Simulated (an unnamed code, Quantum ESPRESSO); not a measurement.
# LiF (Griceite): Raman and infrared activity, part 2 of 3

Aim: Raman and infrared lines of LiF (Griceite).

Quantum ESPRESSO 8.0 development, patched; DFT LDA, scalar-relativistic, plane waves, PseudoDojo norm-conserving pseudopotentials.

So far. Step 2 (A probe with smearing): A gap of 8.9 eV opens on this mesh, so the crystal is taken as an insulator; the start stands at -6.7 GPa. Step 4 (Self-consistent run for the response): The cell stands at -0.016 GPa, close enough for phonons. The relaxed cell has a = 3.905 Å (conventional setting).

**5. Zone-centre response**

At q = 0 one unit cell holds all displacements; symmetry groups them into irreducible representations that are solved one by one. The response to a field gives ε∞ and the Born charges, which polar modes need. Third-order response adds the Raman tensors.

Contents of ph.in:

```
phonons
 &inputph
    prefix='x',
    outdir='./tmp',
    fildyn='g.dyn',
    tr2_ph=1.0d-18,
    epsil=.true.,
    lraman=.true.,
    elop=.true.,
 /
0.000000000000 0.000000000000 0.000000000000
```

Started as:

```console
OMP_NUM_THREADS=1 mpirun -n 2 ph.x -nk 2 -in ph.in > ph.out
```

The log of the run:

```text
[banners, grids, parts of the stress and lines that vanish by symmetry left out]
[banner, memory and clock lines left out]
Program PHONON v.8.0dev

     Dynamical matrices for q-points given in input
     (   1q-points):
       N         xq(1)         xq(2)         xq(3)
       1   0.000000000   0.000000000   0.000000000

     ./tmp/x.save/

     IMPORTANT: XC functional enforced from input :
     Exchange-correlation= PW
                           (   1   4   0   0   0   0   0)
     Any further DFT definition will be discarded
     Please, verify this is what you really want

     G-vector sticks info

     Reading collected, re-writing distributed wavefunctions in ./tmp/

     Number and degeneracy of irreps per q-point
       N         xq(1)         xq(2)         xq(3)   N irreps
       1   0.000000000   0.000000000   0.000000000       2
        3   3

     Calculation of q =    0.0000000   0.0000000   0.0000000

     phonons

     bravais-lattice index     =            2
     lattice parameter (alat)  =       7.3793  a.u.
     unit-cell volume          =     100.4585 (a.u.)^3
     number of atoms/cell      =            2
     number of atomic types    =            2
     kinetic-energy cut-off    =      84.0000  Ry
     charge density cut-off    =     336.0000  Ry
     convergence threshold     =      1.0E-18
     beta                      =       0.7000
     number of iterations used =            4
     Exchange-correlation= PW
                           (   1   4   0   0   0   0   0)

     celldm(1)=    7.37931  celldm(2)=    0.00000  celldm(3)=    0.00000
     celldm(4)=    0.00000  celldm(5)=    0.00000  celldm(6)=    0.00000

     crystal axes: (cart. coord. in units of alat)
               a(1) = ( -0.5000  0.0000  0.5000 )
               a(2) = (  0.0000  0.5000  0.5000 )
               a(3) = ( -0.5000  0.5000  0.0000 )

     reciprocal axes: (cart. coord. in units 2 pi/alat)
               b(1) = ( -1.0000 -1.0000  1.0000 )
               b(2) = (  1.0000  1.0000  1.0000 )
               b(3) = ( -1.0000  1.0000 -1.0000 )

     Atoms inside the unit cell:

     Cartesian axes

     site n.  atom      mass           positions (alat units)
        1  Li      6.9400   tau(    1) = (    0.00000    0.00000    0.00000  )
        2  F      18.9984   tau(    2) = (   -0.50000    0.50000    0.50000  )

     Computing dynamical matrix for
                    q = (   0.0000000   0.0000000   0.0000000 )

     49 Sym.Ops. (with q -> -q+G )

     G cutoff =  463.4583  (  10417 G-vectors)     FFT grid: ( 32, 32, 32)
     number of k points=    29
                       cart. coord. in units 2pi/alat
        k(    1) = (   0.0000000   0.0000000   0.0000000), wk =   0.0039062
        k(    2) = (  -0.1250000   0.1250000  -0.1250000), wk =   0.0312500
        k(    3) = (  -0.2500000   0.2500000  -0.2500000), wk =   0.0312500
        [... further k-points left out ...]

     PseudoPot. # 1 for Li read from file:
     ./pseudo/Li.upf
     Pseudo is Norm-conserving, Zval =  3.0

     PseudoPot. # 2 for F  read from file:
     ./pseudo/F.upf
     Pseudo is Norm-conserving + core correction, Zval =  7.0

     Mode symmetry, O_h (m-3m)  point group:

     Electric field:
     Dielectric constant
     Born effective charges as d Force / d E
     Raman tensor
     Electro-optic tensor

     Atomic displacements:
     There are    2 irreducible representations

     Representation     1      3 modes -  To be done

     Representation     2      3 modes -  To be done

     Alpha used in Ewald sum =   2.8000

     Electric Fields Calculation

     The passes end when |ddv_scf|^2 is under  1.7E-19 (on this mesh; tr2_ph alone asks  1.0E-18)

      iter #   1   av.it.:   5.2
      thresh= 1.000E-02 alpha_mix =  0.700 |ddv_scf|^2 =  6.078E-09

      [... iterations left out ...]
      iter #   6   av.it.:  10.1
      thresh= 8.506E-10 alpha_mix =  0.700 |ddv_scf|^2 =  7.325E-20

     End of electric fields calculation

          Dielectric constant in cartesian axis

          (       2.113923714      -0.000000000      -0.000000000 )
          (      -0.000000000       2.113923714       0.000000000 )
          (       0.000000000       0.000000000       2.113923714 )

          Effective charges (d Force / dE) in cartesian axis without acoustic sum rule applied (asr)

           atom    1  Li    Mean Z*:        1.04181
      Ex  (        1.04181        0.00000       -0.00000 )
      Ey  (        0.00000        1.04181       -0.00000 )
      Ez  (        0.00000       -0.00000        1.04181 )
           atom    2  F     Mean Z*:       -1.04177
      Ex  (       -1.04177        0.00000        0.00000 )
      Ey  (        0.00000       -1.04177        0.00000 )
      Ez  (       -0.00000       -0.00000       -1.04177 )

          Effective charges Sum: Mean:        0.00004
              0.00004        0.00000       -0.00000
              0.00000        0.00004       -0.00000
              0.00000        0.00000        0.00004

          Effective charges (d Force / dE) in cartesian axis with asr applied:
           atom    1  Li    Mean Z*:        1.04179
      E*x (        1.04179        0.00000       -0.00000 )
      E*y (       -0.00000        1.04179       -0.00000 )
      E*z (        0.00000        0.00000        1.04179 )
           atom    2  F     Mean Z*:       -1.04179
      E*x (       -1.04179       -0.00000        0.00000 )
      E*y (        0.00000       -1.04179        0.00000 )
      E*z (       -0.00000       -0.00000       -1.04179 )

     Calling punch_plot_e
     Writing on file  drho

     Computing Pc [DH,Drho] |psi>

     Derivative coefficient:  0.001000    Threshold: 1.00E-12
     Message from routine dhdrhopsi:
     some bands at k + dk did not converge to eth_ns: the Raman tensors may be inaccurate, compare with a run at another eth_ns or dek
     Non-scf  u_k: avg # of iterations = 11.5
     Non-scf Du_k: avg # of iterations = 21.5

          Dielectric constant from finite-differences

          (       2.113893739       0.000000000      -0.000000000 )
          (      -0.000000000       2.113893739      -0.000000000 )
          (       0.000000000       0.000000000       2.113893739 )

              Electro-optic tensor is defined as
            the derivative of the dielectric tensor
              with respect to one electric field
                 units are Rydberg a.u.

            to obtain the static chi^2 multiply by 1/2

            to convert to pm/Volt multiply per 2.7502

          Electro-optic tensor in cartesian axis:

          (       0.000000000       0.000000000      -0.000000000 )
          (       0.000000000       0.000000000       0.000000000 )
          (      -0.000000000      -0.000000000       0.000000000 )

          (      -0.000000000      -0.000000000       0.000000000 )
          (       0.000000000       0.000000000       0.000000000 )
          (      -0.000000000      -0.000000000       0.000000000 )

          (       0.000000000       0.000000000      -0.000000000 )
          (       0.000000000       0.000000000       0.000000000 )
          (       0.000000000       0.000000000      -0.000000000 )

          Electro-optic tensor: contribution #   1

          (      -0.000000000      -0.000000000       0.000000000 )
          (      -0.000000000      -0.000000000       0.000000000 )
          (      -0.000000000      -0.000000000       0.000000000 )

          (      -0.000000000      -0.000000000      -0.000000000 )
          (      -0.000000000       0.000000000      -0.000000000 )
          (      -0.000000000      -0.000000000       0.000000000 )

          (      -0.000000000      -0.000000000       0.000000000 )
          (      -0.000000000      -0.000000000       0.000000000 )
          (       0.000000000       0.000000000      -0.000000000 )

          Electro-optic tensor: contribution #   2

          (      -0.000000000       0.000000000      -0.000000000 )
          (       0.000000000       0.000000000       0.000000000 )
          (      -0.000000000       0.000000000      -0.000000000 )

          (      -0.000000000       0.000000000      -0.000000000 )
          (      -0.000000000      -0.000000000       0.000000000 )
          (      -0.000000000       0.000000000      -0.000000000 )

          (      -0.000000000      -0.000000000       0.000000000 )
          (       0.000000000       0.000000000       0.000000000 )
          (      -0.000000000       0.000000000      -0.000000000 )

     Computing Second order response

      iter #   1   av.it.:   6.1
      thresh= 1.000E-02 alpha_mix =  0.700 |ddv_scf|^2 =  7.241E-09

      [... iterations left out ...]
      iter #   7   av.it.:  11.2
      thresh= 5.100E-10 alpha_mix =  0.700 |ddv_scf|^2 =  2.847E-20

          Raman tensor (au^-1) in cartesian axis

           atom      1
          (      -0.000000000      -0.000000000       0.000000000 )
          (      -0.000000000       0.000000000      -0.000000000 )
          (       0.000000000      -0.000000000       0.000000000 )

          (       0.000000000      -0.000000000       0.000000000 )
          (      -0.000000000       0.000000000      -0.000000000 )
          (       0.000000000      -0.000000000       0.000000000 )

          (      -0.000000000       0.000000000      -0.000000000 )
          (      -0.000000000      -0.000000000       0.000000000 )
          (       0.000000000       0.000000000      -0.000000000 )

           atom      2
          (      -0.000000000      -0.000000000       0.000000000 )
          (      -0.000000000      -0.000000000      -0.000000000 )
          (       0.000000000       0.000000000      -0.000000000 )

          (      -0.000000000      -0.000000000       0.000000000 )
          (      -0.000000000      -0.000000000       0.000000000 )
          (      -0.000000000       0.000000000      -0.000000000 )

          (       0.000000000       0.000000000       0.000000000 )
          (       0.000000000       0.000000000      -0.000000000 )
          (       0.000000000       0.000000000       0.000000000 )

     Raman tensor (A^2)

     atom #    1    pol.  1
     -0.705552917797E-24     -0.201720020453E-23      0.106902870544E-23
     -0.325169176852E-23      0.297471477943E-24     -0.278875743203E-23
      0.261214316042E-23     -0.248013454103E-23      0.184058593293E-23
     atom #    1    pol.  2
      0.683250091690E-24     -0.248013454103E-23      0.184058593293E-23
     -0.371462610502E-23      0.292076605142E-23     -0.386893755052E-23
[...]
atom #    1    pol.  3
[...]
atom #    2    pol.  1
[...]
atom #    2    pol.  2
[...]
atom #    2    pol.  3
[...]
0.431464446079E-21      0.547506653094E-21      0.956827406744E-22

     Representation #   1 modes #   1   2   3

     Self-consistent Calculation

     The passes end when |ddv_scf|^2 is under  1.7E-19 (on this mesh; tr2_ph alone asks  1.0E-18)

      iter #   1   av.it.:   7.0
      thresh= 1.000E-02 alpha_mix =  0.700 |ddv_scf|^2 =  2.707E-06

      [... iterations left out ...]
      iter #   8   av.it.:   9.8
      thresh= 6.225E-11 alpha_mix =  0.700 |ddv_scf|^2 =  1.593E-22

     End of self-consistent calculation

     Convergence has been achieved

     Representation #   2 modes #   4   5   6

     Self-consistent Calculation

     The passes end when |ddv_scf|^2 is under  1.7E-19 (on this mesh; tr2_ph alone asks  1.0E-18)

      iter #   1   av.it.:   5.0
      thresh= 1.000E-02 alpha_mix =  0.700 |ddv_scf|^2 =  2.769E-07

      [... iterations left out ...]
      iter #   7   av.it.:  10.3
      thresh= 1.274E-10 alpha_mix =  0.700 |ddv_scf|^2 =  1.274E-19

     End of self-consistent calculation

     Convergence has been achieved

     Number of q in the star =    1
     List of q in the star:
          1   0.000000000   0.000000000   0.000000000

          Dielectric constant in cartesian axis

          (       2.113923714      -0.000000000      -0.000000000 )
          (      -0.000000000       2.113923714       0.000000000 )
          (       0.000000000       0.000000000       2.113923714 )

          Effective charges (d Force / dE) in cartesian axis without acoustic sum rule applied (asr)

           atom    1  Li    Mean Z*:        1.04181
      Ex  (        1.04181        0.00000       -0.00000 )
      Ey  (        0.00000        1.04181       -0.00000 )
      Ez  (        0.00000       -0.00000        1.04181 )
           atom    2  F     Mean Z*:       -1.04177
      Ex  (       -1.04177        0.00000        0.00000 )
      Ey  (        0.00000       -1.04177        0.00000 )
      Ez  (       -0.00000       -0.00000       -1.04177 )

          Effective charges Sum: Mean:        0.00004
              0.00004        0.00000       -0.00000
              0.00000        0.00004       -0.00000
              0.00000        0.00000        0.00004

          Effective charges (d Force / dE) in cartesian axis with asr applied:
           atom    1  Li    Mean Z*:        1.04179
      E*x (        1.04179        0.00000       -0.00000 )
      E*y (       -0.00000        1.04179       -0.00000 )
      E*z (        0.00000        0.00000        1.04179 )
           atom    2  F     Mean Z*:       -1.04179
      E*x (       -1.04179       -0.00000        0.00000 )
      E*y (        0.00000       -1.04179        0.00000 )
      E*z (       -0.00000       -0.00000       -1.04179 )

     Diagonalizing the dynamical matrix

     q = (    0.000000000   0.000000000   0.000000000 )

 **************************************************************************
     freq (    1) =       0.103063 [THz] =       3.437804 [cm-1]
     freq (    2) =       0.103063 [THz] =       3.437804 [cm-1]
     freq (    3) =       0.103063 [THz] =       3.437804 [cm-1]
     freq (    4) =      10.278546 [THz] =     342.855406 [cm-1]
     freq (    5) =      10.278546 [THz] =     342.855406 [cm-1]
     freq (    6) =      10.278546 [THz] =     342.855406 [cm-1]
 **************************************************************************

     Mode symmetry, O_h (m-3m)  point group:

     freq (   1-   3) =          3.4  [cm-1]   --> T_1u G_15  G_4- I
     freq (   4-   6) =        342.9  [cm-1]   --> T_1u G_15  G_4- I
```

This step gave:

```
miss of the charge sum rule                                       : 4.00e-5 e
largest acoustic frequency at the zone centre before the sum rule : 3.44 cm⁻¹
highest optical zone-centre mode (no LO-TO term)                  : 342.9 cm⁻¹
lowest optical zone-centre mode                                   : 342.9 cm⁻¹
mean high-frequency dielectric constant                           : 2.114
largest Born charge in size (third of the trace)                  : 1.042 e
```

Born charge (rows field, columns displacement), before the sum rule (e), principal values of the symmetric part by kind of site:

```tsv
atom	atoms with these values	low	middle	high	mean
Li1	1	1.04	1.04	1.04	1.04
F2	1	-1.04	-1.04	-1.04	-1.04
```

In full for F2:

```
-1.04  0.00  0.00
 0.00 -1.04  0.00
 0.00  0.00 -1.04
```

High-frequency dielectric tensor:

```
2.11 0.00 0.00
0.00 2.11 0.00
0.00 0.00 2.11
```

The acoustic modes at Γ come out as far as 3.4 cm⁻¹ from zero, where they should vanish, a small numerical error; the Born charges miss their sum rule by 4.0e-5 e, which is good.

**6. Zone-centre analysis**

A rigid shift of the crystal must cost nothing, but grids and finite bases break this; the acoustic sum rule is imposed before the matrix is diagonalised again. With Born charges the intensities follow, and the static dielectric tensor.

Contents of dynmat.in:

```
 &input
    fildyn='g.dyn',
    asr='simple',
    fileig='dynmat.eig',
    lperm=.true.,
 /
```

Started as:

```console
dynmat.x -in dynmat.in > dynmat.out
```

The log of the run:

```text
[banner, memory and clock lines left out]
Program DYNMAT v.8.0dev

     Reading Dynamical Matrix from file g.dyn
     ...Force constants read
     ...epsilon and Z* read
     ...Raman cross sections read
     A direction for q was not specified:TO-LO splitting will be absent

     Polarizability (A^3 units)
     multiply by 0.729231 for Clausius-Mossotti correction (not under assume_isolated = 'mt')
         1.319580   -0.000000    0.000000
        -0.000000    1.319580    0.000000
        -0.000000    0.000000    1.319580

     IR activities are in (D/A)^2/amu units

# mode   [cm-1]    [THz]      IR
    1     -0.00   -0.0000    0.0000
    2     -0.00   -0.0000    0.0000
    3     -0.00   -0.0000    0.0000
    4    342.85   10.2783    4.9260
    5    342.85   10.2783    4.9260
    6    342.85   10.2783    4.9260

Electronic dielectric permittivity tensor (relative, adimensional)
         2.113924   -0.000000    0.000000
        -0.000000    2.113924    0.000000
        -0.000000    0.000000    2.113924

 ... with zone-center polar mode contributions
         8.118105    0.000000    0.000000
         0.000000    8.118105    0.000000
         0.000000    0.000000    8.118105
```

This step gave:

```yaml
mean_static_dielectric_constant: 8.118
```

Unit eigenvectors of the mass-weighted matrix after the sum rule; no LO-TO term. Modes at Γ, with each element's share of the kinetic energy:

```tsv
mode	frequency (cm⁻¹)	symmetry	Li %	F %
1	0.0	acoustic	27	73
2	0.0	acoustic	27	73
3	0.0	acoustic	27	73
4	342.8	T1u	73	27
5	342.8	T1u	73	27
6	342.8	T1u	73	27
```

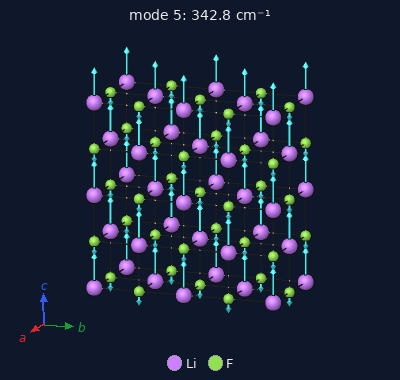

Displacement patterns of mode 5 at Γ; arrows are exaggerated. 1×2×2 conventional cells are drawn. Some periodic images of atoms are drawn too.

Degenerate modes summed, no LO-TO term. Infrared lines, with heights relative to the strongest:

```tsv
position (cm⁻¹)	lines merged	label	IR intensity, relative
343	3	T1u	100
```

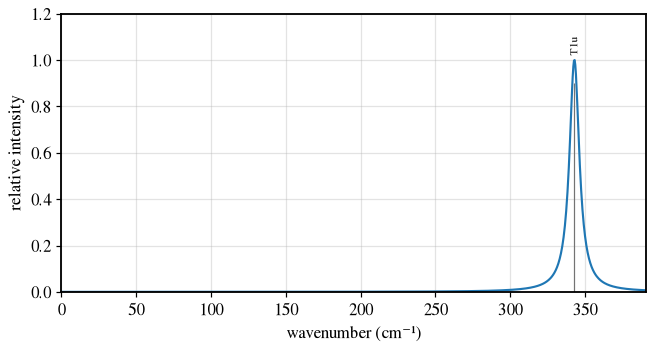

The infrared spectrum, broadened with Lorentzians of width 8 cm⁻¹; bars mark the lines.

Static dielectric tensor (ions relaxed, fixed cell):

```
8.12 0.00 0.00
0.00 8.12 0.00
0.00 0.00 8.12
```

The rule moves no optical mode by more than 0.1 cm⁻¹.

**7. Sum rules set otherwise: a sum rule for molecules or wires on a crystal**

This rule also removes rotations, which suits molecules and not a crystal; it is tried to see the harm.

Contents of dynmat.in:

```
 &input
    fildyn='g.dyn',
    asr='zero-dim',
    fileig='dynmat.eig',
    lperm=.true.,
 /
```

Started as:

```console
dynmat.x -in dynmat.in > dynmat.out
```

The log of the run:

```text
[banner, memory and clock lines left out]
Program DYNMAT v.8.0dev

     Reading Dynamical Matrix from file g.dyn
     ...Force constants read
     ...epsilon and Z* read
     ...Raman cross sections read
     Warning: this looks like a crystal, not a molecule in a box: use asr = 'crystal'
     Acoustic Sum Rule: || Z*(ASR) - Z*(orig)|| =    5.201942E-05
     Acoustic Sum Rule: ||dyn(ASR) - dyn(orig)||=    1.279260E-01
     Message from routine dynmat:
     WARNING: the charges keep any dipole. Ignore the strengths of the modes set to zero; with q typed a rigid rotation may get a frequency
     A direction for q was not specified:TO-LO splitting will be absent

     Polarizability (A^3 units)
     multiply by 0.729231 for Clausius-Mossotti correction (not under assume_isolated = 'mt')
         1.319580   -0.000000    0.000000
        -0.000000    1.319580    0.000000
        -0.000000    0.000000    1.319580

     IR activities are in (D/A)^2/amu units

# mode   [cm-1]    [THz]      IR
    1     -0.00   -0.0000    2.7764
    2     -0.00   -0.0000    2.4604
    3     -0.00   -0.0000    0.0159
    4      0.00    0.0000    2.4486
    5      0.00    0.0000    2.1506
    6    342.87   10.2790    4.9260

Electronic dielectric permittivity tensor (relative, adimensional)
         2.113924   -0.000000    0.000000
        -0.000000    2.113924    0.000000
        -0.000000    0.000000    2.113924

 ... with zone-center polar mode contributions
         4.115061   -2.001137   -2.001137
        -2.001137    4.115061    2.001137
        -2.001137    2.001137    4.115061
```

The run ended normally, but on settings that are not sound.

The fault: a sum rule for molecules or wires on a crystal; 2 optical modes are projected out to zero frequency, as if they were rotations, and the static dielectric tensor is spoilt.

For a crystal the rule has to be 'simple' or 'crystal'.

Zone-centre frequencies as printed; negative means imaginary. Modes:

```tsv
mode	frequency (cm⁻¹)
1	0
2	0
3	0
4	0
5	0
6	342.9
```

(Part 2 of 3 ends here.)

[Host names and launcher messages were left out of these logs when they were recorded.]

[Logs are printed without paths, hosts, clocks, repeated set-up lines and the standing remarks that a program may print on its own settings, such as how far it seeks lower states.]

[Hosts, paths, dates, database ids (printed as entryN), source tags and the programs' standing remarks are cut or masked in the printed files.]
